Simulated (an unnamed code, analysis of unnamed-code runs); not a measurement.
# Li2O (Fm-3m): V_O (F centre), q = 0, part 2 of 2

Aim: the structure, spin and electronic states of V_O (F centre) in Li2O (Fm-3m) with charge 0. The model is a cell of 96 host atoms with 1 O taken out.

unnamed code; plane-wave PAW DFT, r2SCAN; relaxation and single points of a defect supercell.

So far: Set-up; Relaxation, r2SCAN.

### Step 3. Levels and charges at this geometry

Level of this step: plane-wave PAW DFT, r2SCAN; single point of a neutral defect supercell on the structure relaxed with r2SCAN (unnamed code).

This run also reports how far each state near the gap is spread.

The input, q0.point/input.yaml:

```yaml
crystal:
  checkpoint: "../q0.relax_smeared.run"
  host: checkpoint
basis:
  ecutwfc: 500
  xc_grid: 2
hamiltonian:
  xc: r2scan
kpoints:
  mp_grid: { grid: [1, 1, 1] }
scf:
  occupations: { method: fermi_dirac, width: 0.01 }
  max_iter: 100
output:
  forces: true
  eigenvalues: true
  charged_corrections:
    epsilon: 2.93
    static_epsilon: 6.74
    defect_position: [0.5, 0.5, 0.5]
  eigenstates: { localisation: true }
  populations: true
  band_densities: [{ bands: [v1, v1] }, { bands: [c1, c1] }]
  write_density: true
  write_potential: true
  volumetric_format: npy
  elf: true
checkpoint:
  read: "../q0.relax_smeared.run"
  write: "../q0.point.run"
  compress: false
  write_wavefunctions: false
  write_every: 100000
```

Launch:

```sh
$ dft run input.yaml --threads 4 --pin off --max-ram 7536MiB --backend cpu --events-out ev --progress --plain --runs-dir out
```

Numbers of over 12 decimals in the logs are rounded to 6 here.

What it wrote:

```text
[...]
crystal.checkpoint: the structure is that of <dir>, a `relax` run, at its step 5: its result, under r2scan at a charge of 0 e; 95 atoms read, 0 with a starting moment; crystal.structure_sha256 for this input is
[...]
Crystal: 95 atoms, lattice volume = 764.965 Å³
Basis set: ecut = 500 eV, 19549 PW (Γ), exchange–correlation on 144×144×144 points (8 copies of the dense FFT grid, shifted against one another)
Bands: 284, of which v1, the nominal top of the filled ones, is band 189 counted from 1 (188 counted from 0)
Symmetry: 1 space group operations
[...]
k-points: 1
[...]
SCF iter   1: F=—  HF=-30857.003162 eV  |F-HF|=—  |Δ(HF+E_count)|=         —  Δρ=1.86e-6  dr2=1.23e-8  dr2_τ=2.30e-9  ethr=1.03e-11  ⟨swp⟩=3.0  Hψ=658  notcnv=0
[...]
SCF iter   2: F=-30857.003162 eV  HF=-30857.003162 eV  |F-HF|=6.57e-9  |Δ(HF+E_count)|=   1.27e-8  Δρ=1.09e-6  dr2=4.56e-9  dr2_τ=5.65e-10  ethr=3.26e-12  ⟨swp⟩=5.0  Hψ=949  notcnv=0
SCF 1 converged in 2 iterations: F = -30857.003162 eV  dr2 = 4.56e-9
[...]
SCF converged after 2 iterations
Free energy (F): -30857.003162 eV
[...]
Internal energy: -30857.003162 eV  (E = F + TS)
E sigma→0 (E₀):  -30857.003162 eV
Fermi energy:    6.978066 eV
[...]
--- Forces (eV/Å), atoms counted from 1 ---
  atom   1  Li     0.00041190    -0.00000616    -0.00009228
  atom   2  Li     0.00046531    -0.00023647    -0.00023654
  [... 1 atom left out ...]
  atom   4  Li     0.00039547     0.00009678     0.00027806
  [... 15 atoms left out ...]
  atom  20  Li     0.00010598     0.00017595    -0.00019395
  [... 10 atoms left out ...]
  atom  31  Li     0.00080387    -0.00006236     0.00021267
  [... 7 atoms left out ...]
  atom  39  Li     0.00047788    -0.00037650    -0.00043522
  [... 14 atoms left out ...]
  atom  54  Li     0.00018573    -0.00040720     0.00041978
  [... 7 atoms left out ...]
  atom  62  Li    -0.00005119     0.00037795     0.00017400
  [... 9 atoms left out ...]
  atom  72  O      0.00049726    -0.00021575    -0.00001270
  atom  73  Li     0.00054488    -0.00061366    -0.00007819
  [... 9 atoms left out ...]
  atom  83  O      0.00055050    -0.00008660    -0.00026204
  [... 5 atoms left out ...]
  atom  89  Li    -0.00027315    -0.00001571    -0.00053625
  [... 6 atoms left out ...]
  max |Σ_I F_I| component: 3.65e-2 eV/Å
--- Band table (eV) ---
[...]
--- Löwdin populations: 95 sites ---
  site symbol       q [e]
     0     Li      2.2605
     1     Li      2.2605
  [... 1 atom left out ...]
     3     Li      2.3645
  [... 15 atoms left out ...]
    19     Li      2.3646
  [... 10 atoms left out ...]
    30     Li      2.3645
  [... 7 atoms left out ...]
    38     Li      2.3645
  [... 14 atoms left out ...]
    53     Li      2.3646
  [... 7 atoms left out ...]
    61     Li      2.3645
  [... 9 atoms left out ...]
    71      O      7.3292
    72     Li      2.3646
  [... 9 atoms left out ...]
    82      O      7.3292
  [... 5 atoms left out ...]
    88     Li      2.3645
  [... 6 atoms left out ...]
  spilling = 0.014404 (of n_electrons = 378.000000)
--- Band densities, each state counted as filled ---
  window                                       electrons  max residual (eV)  cut levels
  bands: [v1, v1]                               2.000000            9.9e-10           0
  bands: [c1, c1]                               2.000000             1.7e-5           1
```

It took 6.3 s on 4 threads of Intel Xeon Platinum 8375C at 2.90GHz (Ice Lake), shared host; peak memory 1.3 GiB; 22 s of CPU time.

States next to the filling edge at the first k-point, on the run's own zero (eigenstates.tsv). The participation number counts the atoms that a state is spread over, of 95; bands count from 0.

| spin | band | energy (eV) | occupation | participation | largest share on | share |
| --- | --- | --- | --- | --- | --- | --- |
| both | 183 | 2.169 | 2.00 | 25.9 | O60 | 0.06 |
| both | 184 | 2.169 | 2.00 | 30.2 | O22 | 0.06 |
| both | 185 | 2.581 | 2.00 | 38.2 | O36 | 0.03 |
| both | 186 | 2.581 | 2.00 | 38.3 | O11 | 0.03 |
| both | 187 | 2.581 | 2.00 | 38.3 | O10 | 0.03 |
| both | 188 | 5.527 | 2.00 | 12.0 | Li4 | 0.10 |
| both | 189 | 8.436 | 0.00 | 86.3 | Li5 | 0.01 |
| both | 190 | 8.436 | 0.00 | 86.3 | Li5 | 0.01 |
| both | 191 | 8.462 | 0.00 | 86.1 | Li4 | 0.01 |
| both | 192 | 9.037 | 0.00 | 74.0 | O9 | 0.02 |
| both | 193 | 9.211 | 0.00 | 34.5 | Li31 | 0.07 |

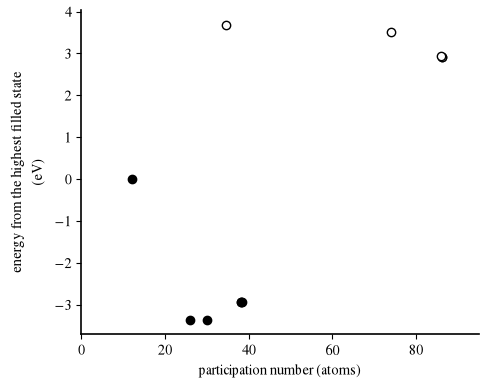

States next to the filling edge at the first k-point: energy against spread. Filled marks are occupied, open marks empty.

Under r2SCAN at the zone centre alone, the highest filled state is spread over 12 of 95 atoms, and the lowest empty one, 2.91 eV above it, is spread over 86 of 95 atoms.

Valence electrons by atom (Löwdin), nearest atoms first, with the excess over far atoms of the same element, which can also hold differences between inequivalent host sites (the log counts sites from 0):

| atom | distance from the centre (Å) | electrons | excess |
| --- | --- | --- | --- |
| Li54 | 2.06 | 2.365 | 0.104 |
| Li62 | 2.06 | 2.365 | 0.104 |
| Li73 | 2.06 | 2.365 | 0.104 |
| Li89 | 2.06 | 2.365 | 0.104 |
| Li4 | 2.07 | 2.365 | 0.104 |
| Li20 | 2.07 | 2.365 | 0.104 |
| Li31 | 2.07 | 2.365 | 0.104 |
| Li39 | 2.07 | 2.365 | 0.104 |

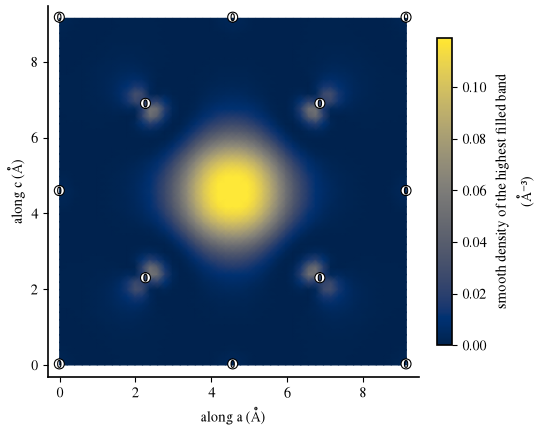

Smooth density of the highest filled band in the ac plane at fractional y = 0.500, through the centre, with atoms of O within 0.45 Å of it.

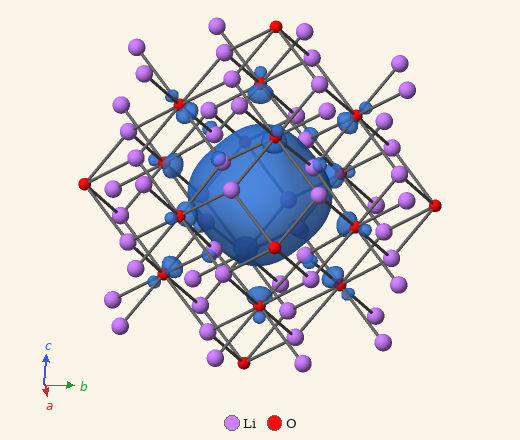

Surface of smooth density of the highest filled band = 0.022 Å⁻³, which holds about 70 % of the integral of its size. Atoms within 5.5 Å of the centre are drawn.

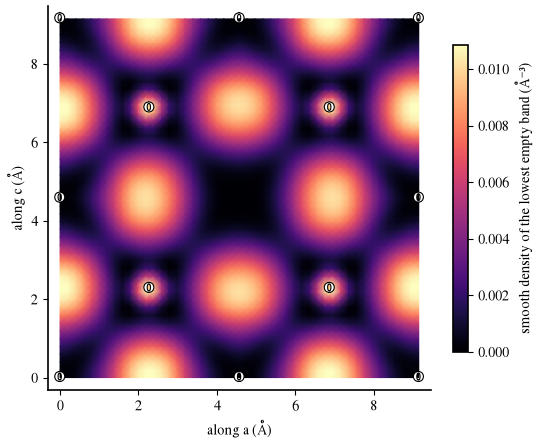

Smooth density of the lowest empty band in the ac plane at fractional y = 0.500, through the centre, with atoms of O within 0.45 Å of it.

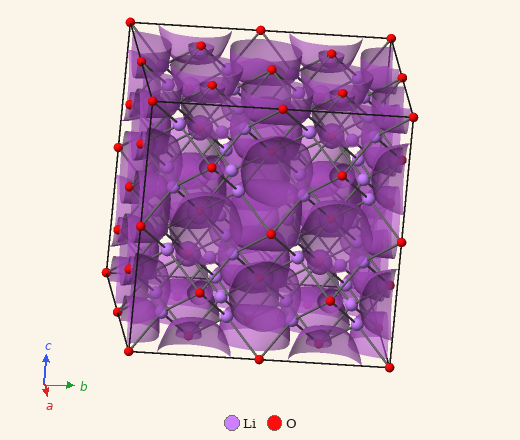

Surface of smooth density of the lowest empty band = 0.0032 Å⁻³, which holds about 70 % of the integral of its size.

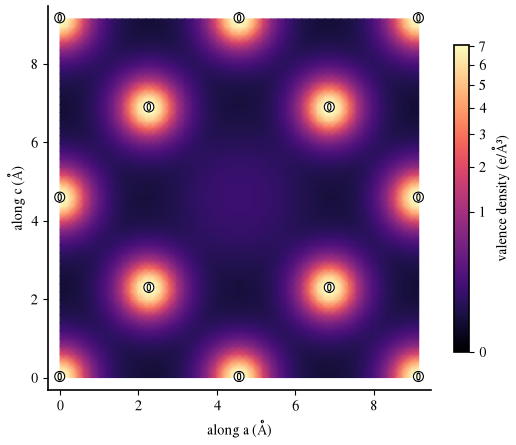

Valence density in the ac plane at fractional y = 0.500, through the centre, with atoms of O within 0.45 Å of it. It is the smooth field of the valence electrons, not physical close to the nuclei. The colour scale is stretched toward low values.

From the caveats of place-levels on the r2SCAN run of this state at the zone centre alone, each cut to its opening words:

- charge 0: its only k-point is the zone centre, where a defect's energies can be off by tenths of an eV or more

### Step 4. Summary of results

- charge: 0
- total moment: none, the run has no spin polarisation
- energy gained in the first finished relaxation of this state as set up: 1.03 eV, from the randomly displaced start
- largest displacement from the ideal sites: 0.08 Å
- atoms nearest to the centre: Li 2.06, Li 2.06, Li 2.06, Li 2.06, Li 2.07, Li 2.07, Li 2.07, Li 2.07 Å
- highest filled state at the first k-point: spread over 12 of 95 atoms
- lowest empty state at the first k-point: 2.91 eV above it, spread over 86 of 95 atoms

In words: At charge 0 the cell relaxes by 1.03 eV from its start (a figure that depends in part on that start) in its first finished relaxation; after the last one (r2SCAN) atoms stand up to 0.08 Å from the ideal sites; at the first k-point the highest filled state is spread over 12 of 95 atoms and the lowest empty one lies 2.91 eV above it. place-levels (r2SCAN) holds charge 0 at 0 μB, and puts (+1/0) at 2.86 eV above the valence top, with a gap of 5.77 eV. The energy fell by 1.027 eV from the randomly displaced start; against the sites as typed, Li31 ends farthest off, by 0.08 Å, once the mean shift is taken out. Keep in mind: sampling at the zone centre alone can move energies of charged and open-shell states by tenths of an eV or more in cells of this size; r2SCAN makes the gap too small and tends to spread out bound carriers.

[Logs are printed without paths, hosts, clocks, repeated set-up lines and the standing remarks that a program may print on its own settings, such as how far it seeks lower states.]

[Hosts, paths, dates, database ids (printed as entryN), source tags and the programs' standing remarks are cut or masked in the printed files.]

[A defect's name tells the site on which it was built; relaxed atoms can leave that site.]

[For some hosts the program warned that the k-mesh of the response run may be too coarse for force constants and the static dielectric constant; such warnings are not shown here.]
